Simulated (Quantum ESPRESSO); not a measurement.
# BiBrO: electron bands

BiBrO in the tetragonal space group P4/nmm, a = 3.916 Å and c = 8.077 Å. The plot shows bands taken from a PBEsol calculation with spin–orbit coupling by Quantum ESPRESSO (a plane-wave cutoff of 1034 eV). Dots are the computed points. Zero is the top of the valence band.

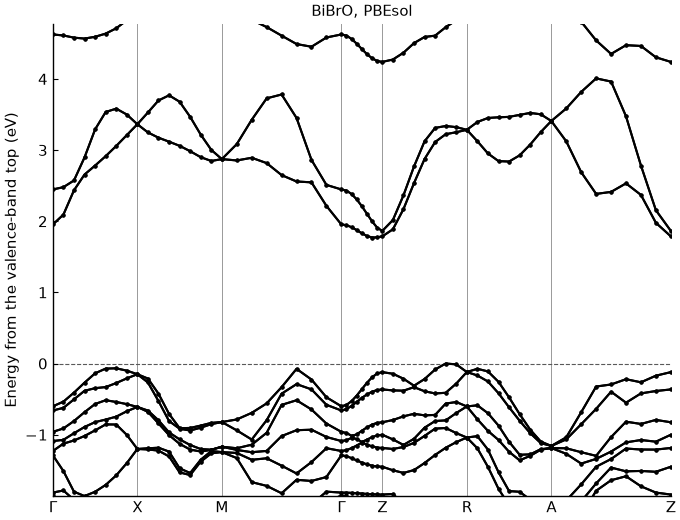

**Where on the path does the valence band peak?** Between R and Z (about 25 % of the way from R).

**Where does the lowest empty state lie?** Between Z and Γ (about 25 % of the way from Z).

**Is the gap on this path direct, and how large is it?** Indirect, 1.77 eV; the smallest vertical gap is 1.91 eV.

Gaps from PBEsol tend to fall short of measured ones, often by a third or more.

Measured cost of this study's runs, whether or not they are used above (Quantum ESPRESSO's pw.x, PBEsol, spin-orbit, BiBrO, 6 atoms, cutoff 76 Ry), all on 8 MPI ranks of Arm Neoverse V1, shared host:

| run | k-mesh | wall time |
| --- | --- | --- |
| SCF | 6×6×4 | 4.6 min |
| bands at fixed density | – | 2.7 min |

Each time is that of one step. Some steps read the files of earlier runs, which need not all be listed here.

[This study's Quantum ESPRESSO runs used version 7.5.]
